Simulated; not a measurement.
# Si3H6S: one molecule under many settings, part 2 of 2

Gaussian basis; the settings change from run to run.

## Step 7: wB97X-V/cc-pVDZ

This run has unrestricted orbitals, atoms shaken by 0.03 Å, density fitting with def2-universal-jkfit, relativity set to none.

The input, in.yaml:

```yaml
crystal:
  periodic: [false, false, false]
  atoms:
    - {symbol: S, position_ang: [-2.117099, 0.110235, -1.370382]}
    - {symbol: Si, position_ang: [-0.956622, 0.280288, 0.402214]}
    - {symbol: Si, position_ang: [0.542249, -1.435269, 0.483169]}
    - {symbol: Si, position_ang: [1.249131, 0.719607, -0.077304]}
    - {symbol: H, position_ang: [-2.131790, 1.374017, -1.717570]}
    - {symbol: H, position_ang: [-1.646595, 0.895961, 1.592958]}
    - {symbol: H, position_ang: [0.986329, -1.925139, 1.792684]}
    - {symbol: H, position_ang: [0.444420, -2.520288, -0.570296]}
    - {symbol: H, position_ang: [1.655472, 1.082497, -1.512199]}
    - {symbol: H, position_ang: [2.093573, 1.399293, 0.982659]}
basis:
  gaussian: {orbitals: cc-pVDZ, fitting: {mean_field: def2-universal-jkfit}}
magnetization: {spin_polarized: true, initial_magnetization: 0}
hamiltonian: {xc: {name: wB97X-V}, pseudopotentials: {relativity: none}}
output: {forces: true}
```

On the command line:

```bash
$ dft run in.yaml --threads 2 --pin off --events-out ev --progress --plain --max-ram 4352MiB
```

Standard output, shortened:

```text
Functional definition: wB97X-V
  name "wB97X-V"
  cite "Mardirossian & Head-Gordon, Phys. Chem. Chem. Phys. 16, 9904 (2014) doi:10.1039/C3CP54374A"
  cite "Becke, J. Chem. Phys. 107, 8554 (1997) doi:10.1063/1.475007"
  cite "Vydrov & Van Voorhis, J. Chem. Phys. 133, 244103 (2010) doi:10.1063/1.3521275"
[...]
      + integral(e_c_pw_opposite_spin*poly(b97_u_opposite, cos0, cos1)) + vv10(b, c)
620 factors; integrals over basis functions are off by at most 3.4e-1 eV
620 factors; integrals over basis functions are off by at most 3.6e-7 eV
[...]
mean field -34559.95458749 eV, -1270.0549055118 hartree, gradient 4.9e-5 eV, S^2 0.000000; 0 other end points of the search recorded, 0 dependent functions left out
[...]
reference -34559.95458545 eV, -1270.0549054368 hartree; 32, 32 occupied and 70, 70 virtual orbitals, 620 factors
Total energy: -34559.95458545 eV, -1270.0549054368 hartree
Atom 0 at    -2.117099     0.110235    -1.370382 Å, force    -0.400564    -1.399648    -0.147724 eV/Å
Atom 1 at    -0.956622     0.280288     0.402214 Å, force    -0.549114     0.739242     0.569211 eV/Å
Atom 2 at     0.542249    -1.435269     0.483169 Å, force     0.256179    -0.676298    -0.678091 eV/Å
Atom 3 at     1.249131     0.719607    -0.077304 Å, force     0.825958     0.475648    -0.448414 eV/Å
Atom 4 at    -2.131790     1.374017    -1.717570 Å, force     0.055466     1.259312    -0.262789 eV/Å
Atom 5 at    -1.646595     0.895961     1.592958 Å, force     0.066118    -0.175932    -0.168842 eV/Å
Atom 6 at     0.986329    -1.925139     1.792684 Å, force     0.141741    -0.176096     0.441112 eV/Å
Atom 7 at     0.444420    -2.520288    -0.570296 Å, force    -0.002610     0.290207     0.300854 eV/Å
Atom 8 at     1.655472     1.082497    -1.512199 Å, force    -0.203860    -0.165980     0.679802 eV/Å
Atom 9 at     2.093573     1.399293     0.982659 Å, force    -0.189314    -0.170456    -0.285120 eV/Å
Dipole moment:     0.086130     0.162798     0.082561 e Å
```

It took 6.5 s on 2 threads of Intel Xeon 6975P-C, shared host; peak memory 0.51 GiB.

Largest force 1.463 eV/Å, dipole 0.97 D, ⟨S²⟩ 0.000.

## Step 8: BHLYP/ANO-RCC-VTZP

Set apart from the defaults: charge -1, multiplicity 2, atoms shaken by 0.08 Å, D4 dispersion.

The input, in.yaml:

```yaml
crystal:
  periodic: [false, false, false]
  atoms:
    - {symbol: S, position_ang: [-2.098615, 0.080377, -1.424780]}
    - {symbol: Si, position_ang: [-0.900290, 0.441954, 0.436770]}
    - {symbol: Si, position_ang: [0.408228, -1.379047, 0.458976]}
    - {symbol: Si, position_ang: [1.303477, 0.612611, -0.041981]}
    - {symbol: H, position_ang: [-2.132167, 1.411540, -1.948704]}
    - {symbol: H, position_ang: [-1.667799, 0.779622, 1.546724]}
    - {symbol: H, position_ang: [0.951538, -1.945878, 1.779438]}
    - {symbol: H, position_ang: [0.509627, -2.465978, -0.510272]}
    - {symbol: H, position_ang: [1.591883, 0.979955, -1.432829]}
    - {symbol: H, position_ang: [2.122372, 1.236732, 0.960952]}
basis:
  gaussian: {orbitals: ANO-RCC-VTZP}
total_charge: -1
magnetization: {spin_polarized: true, initial_magnetization: 1}
hamiltonian: {xc: {name: BHLYP}, dispersion: d4}
```

Same command.

Standard output:

```text
Functional definition: BHLYP
  name "BHLYP"
  cite "Becke, J. Chem. Phys. 98, 1372 (1993) doi:10.1063/1.464304"
  cite "Becke, Phys. Rev. A 38, 3098 (1988) doi:10.1103/PhysRevA.38.3098"
  cite "Lee, Yang & Parr, Phys. Rev. B 37, 785 (1988) doi:10.1103/PhysRevB.37.785"
  parameter a = 0.5
  exchange = (1 - a)*b88_x + a*exact_x
  correlation = lyp_c
1919 factors; their error is unknown
mean field evaluation 1: about -34643.8460 eV, gradient 9.8e0 eV
mean field evaluation 2: about -34644.3364 eV, gradient 7.4e0 eV
mean field evaluation 4: about -34644.7784 eV, gradient 4.9e-1 eV
mean field evaluation 8: about -34645.4975 eV, gradient 2.8e-1 eV
mean field evaluation 16: about -34645.4982 eV, gradient 2.6e-3 eV
mean field evaluation 32: about -34644.9042 eV, gradient 4.5e0 eV
mean field -34645.49820431 eV, -1273.1985754462 hartree, gradient 3.2e-5 eV, S^2 0.755412; 6 other end points of the search recorded, 0 dependent functions left out
reference -34645.49843879 eV, -1273.1985840632 hartree; 33, 32 occupied and 187, 188 virtual orbitals, 1919 factors
Total energy: -34646.01571592 eV, -1273.2175936471 hartree
Relativity: scalar
```

Wall time 27 s (2 threads of Intel Xeon 6975P-C, shared host); peak memory 1.1 GiB.

⟨S²⟩ 0.755.

## Step 9: revPBE0/def2-SVP

Set apart from the defaults: atoms shaken by 0.03 Å, high accuracy.

The input, in.yaml:

```yaml
crystal:
  periodic: [false, false, false]
  atoms:
    - {symbol: S, position_ang: [-2.160340, 0.125205, -1.313278]}
    - {symbol: Si, position_ang: [-0.994130, 0.352443, 0.430398]}
    - {symbol: Si, position_ang: [0.626245, -1.421874, 0.382880]}
    - {symbol: Si, position_ang: [1.333125, 0.734906, -0.068863]}
    - {symbol: H, position_ang: [-2.087469, 1.402091, -1.762054]}
    - {symbol: H, position_ang: [-1.692428, 0.833109, 1.554799]}
    - {symbol: H, position_ang: [0.919095, -1.944552, 1.777466]}
    - {symbol: H, position_ang: [0.402409, -2.544834, -0.529497]}
    - {symbol: H, position_ang: [1.608670, 1.065752, -1.496277]}
    - {symbol: H, position_ang: [2.147870, 1.364596, 0.917336]}
basis:
  gaussian: {orbitals: def2-SVP}
hamiltonian: {xc: {name: revPBE0}}
accuracy: high
```

Launched as before.

Standard output, shortened:

```text
Functional definition: revPBE0
  name "revPBE0"
  cite "Zhang & Yang, Phys. Rev. Lett. 80, 890 (1998) doi:10.1103/PhysRevLett.80.890"
  cite "Adamo & Barone, J. Chem. Phys. 110, 6158 (1999) doi:10.1063/1.478522"
  cite "Perdew, Burke & Ernzerhof, Phys. Rev. Lett. 77, 3865 (1996) doi:10.1103/PhysRevLett.77.3865"
[...]
2113 factors; integrals over basis functions are off by at most 1.0e-8 eV
[...]
mean field -34548.45723378 eV, -1269.6323855561 hartree, gradient 3.8e-8 eV, S^2 0.000000; 0 other end points of the search recorded, 0 dependent functions left out
reference -34548.45723751 eV, -1269.6323856932 hartree; 32, 32 occupied and 70, 70 virtual orbitals, 2113 factors
Total energy: -34548.45723751 eV, -1269.6323856932 hartree
```

It took 4.6 s on 2 threads of Intel Xeon 6975P-C, shared host; peak memory 0.44 GiB.

## Step 10: PBE/def2-mTZVPP

Set apart from the defaults: atoms shaken by 0.08 Å.

The input, in.yaml:

```yaml
crystal:
  periodic: [false, false, false]
  atoms:
    - {symbol: S, position_ang: [-2.260448, 0.247017, -1.376485]}
    - {symbol: Si, position_ang: [-0.942986, 0.252156, 0.391659]}
    - {symbol: Si, position_ang: [0.474936, -1.550874, 0.542445]}
    - {symbol: Si, position_ang: [1.106986, 0.562509, -0.207617]}
    - {symbol: H, position_ang: [-2.050125, 1.324186, -1.660416]}
    - {symbol: H, position_ang: [-1.724506, 0.881866, 1.521473]}
    - {symbol: H, position_ang: [1.079721, -1.955489, 1.887050]}
    - {symbol: H, position_ang: [0.347800, -2.558927, -0.567550]}
    - {symbol: H, position_ang: [1.737116, 1.228796, -1.306447]}
    - {symbol: H, position_ang: [2.034064, 1.542468, 0.965965]}
basis:
  gaussian: {orbitals: def2-mTZVPP}
hamiltonian: {xc: {name: PBE}}
```

Launched as before.

Standard output:

```text
Functional definition: PBE
  name "PBE"
  cite "Perdew, Burke & Ernzerhof, Phys. Rev. Lett. 77, 3865 (1996) doi:10.1103/PhysRevLett.77.3865"
  parent pbe
  parameter kappa = 0.804
  parameter beta = 0.06672455060314922
  exchange = pbe_x(kappa = kappa, mu = beta*pi^2/3)
  correlation = pbe_c(beta = beta)
1328 factors; their error is unknown
mean field evaluation 1: about -34545.0121 eV, gradient 2.4e1 eV
mean field evaluation 2: about -34543.7480 eV, gradient 3.1e1 eV
mean field evaluation 4: about -34547.2488 eV, gradient 2.2e0 eV
mean field evaluation 8: about -34547.2649 eV, gradient 4.6e-2 eV
mean field evaluation 16: about -34547.2294 eV, gradient 7.6e-5 eV
mean field -34547.22935836 eV, -1269.5872619667 hartree, gradient 7.6e-5 eV, S^2 0.000000; 0 other end points of the search recorded, 0 dependent functions left out
reference -34547.22940682 eV, -1269.5872637473 hartree; 32, 32 occupied and 106, 106 virtual orbitals, 1328 factors
Total energy: -34547.22940682 eV, -1269.5872637473 hartree
```

It took 1.6 s on 2 threads of Intel Xeon 6975P-C, shared host.

## Step 11: The runs in one table

| level | charge | multiplicity | geometry | functions | energy (eV) | time |
| --- | --- | --- | --- | --- | --- | --- |
| PBEsol/aug-cc-pVDZ | 0 | 1 | scaled | 162 | -34486.244 | 2.8 s |
| SPW92/def2-TZVPD | 0 | 1 | relaxed | 229 | -34433.801 | 9 s |
| wB97X-V/6-31G | 0 | 1 | relaxed | 64 | -34554.811 | 21 s |
| wB97/STO-3G | 0 | 3 | shaken | 42 | -34162.898 | 6 s |
| BCCD(T)/6-31++G** | 0 | 3 | relaxed, point charge | 128 | -34506.187 | 4.4 min |
| wB97X-V/cc-pVDZ | 0 | 1 | shaken | 102 | -34559.955 | 6.5 s |
| BHLYP/ANO-RCC-VTZP | -1 | 2 | shaken | 220 | -34646.016 | 27 s |
| revPBE0/def2-SVP | 0 | 1 | shaken | 102 | -34548.457 | 4.6 s |
| PBE/def2-mTZVPP | 0 | 1 | shaken | 138 | -34547.229 | 1.6 s |

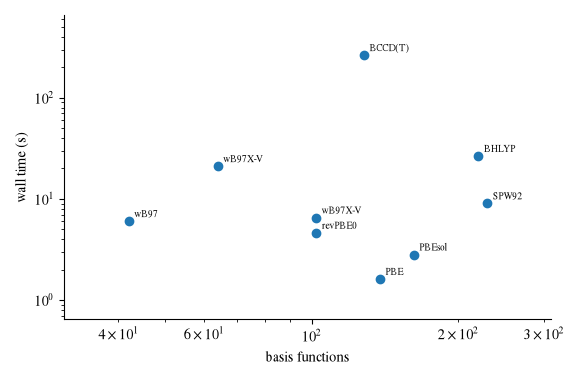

Wall time against the number of basis functions (shared host).

## Step 12: Results

This closing draws on all 2 parts.

```
                                         quantity                       value
                                             runs                           9
                                         quickest      PBE/def2-mTZVPP, 1.6 s
                                          slowest  BCCD(T)/6-31++G**, 4.4 min
spread of total energies, same state and geometry                    121.0 eV
```

What this shows: Run time spans a factor of 164, from PBE/def2-mTZVPP to BCCD(T)/6-31++G**. The jobs differ in tasks and options as well as level. The totals spread over 121 eV; they can't be compared across methods or bases. At the PBE0-D4/def2-TZVP geometry and in the same state, the sound runs without point charges leave forces up to 1.42 eV/Å (wB97X-V/6-31G), against 3.0 eV/Å where the atoms were moved.
